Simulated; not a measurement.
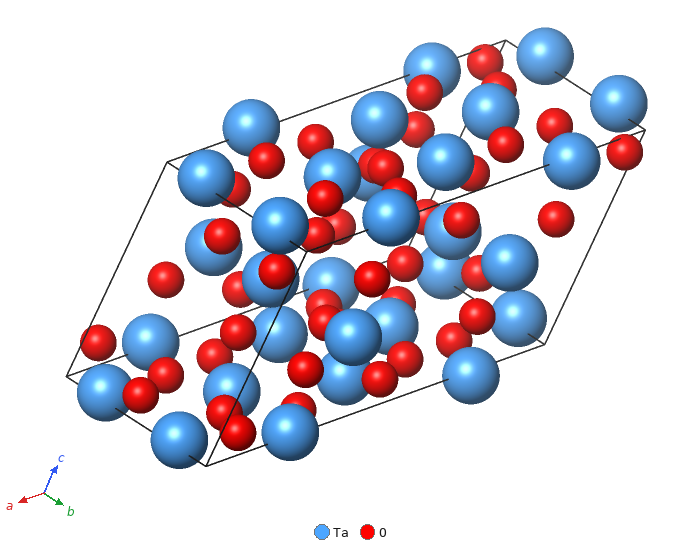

The figure gives a spheres-only picture of the atoms, viewed from a general direction. Atoms at the boundary of the conventional unit cell (the box) are drawn once for each face, edge or corner they touch.

Ta2O5, space group Cm (No. 8), a = 12.63 Å, b = 6.96 Å, c = 7.14 Å, α = 90.00°, β = 121.72°, γ = 90.00°.

Calculation details: DFT PBEsol, scalar-relativistic, plane waves, PAW; wavefunction cutoff 420 eV, k-points about 0.27 Å⁻¹ apart, Gaussian smearing of 0.02 eV, no spin polarisation.

### How large a gap does the method give, if there is one?

An insulator at this level, with a gap of 3.18 eV on the k-mesh (the true edges may lie between mesh points, so the gap can be somewhat smaller).

The initial geometry was a structure listed in the Materials Project. Earlier steps of the study, as a rule a relaxation of our own, may have changed the cell and positions, so they can lie some per cent off the listed ones. It was run through an electronic-structure code as a DFT input.

The run behind this (21 atoms in its input, 2 SCF iterations) took 62 s of wall time on 4 threads of Intel Xeon at 2.5 GHz (Skylake/Cascade Lake), with a peak memory of 1.2 GiB. The host was shared, so the time is rough. The program was a development build.
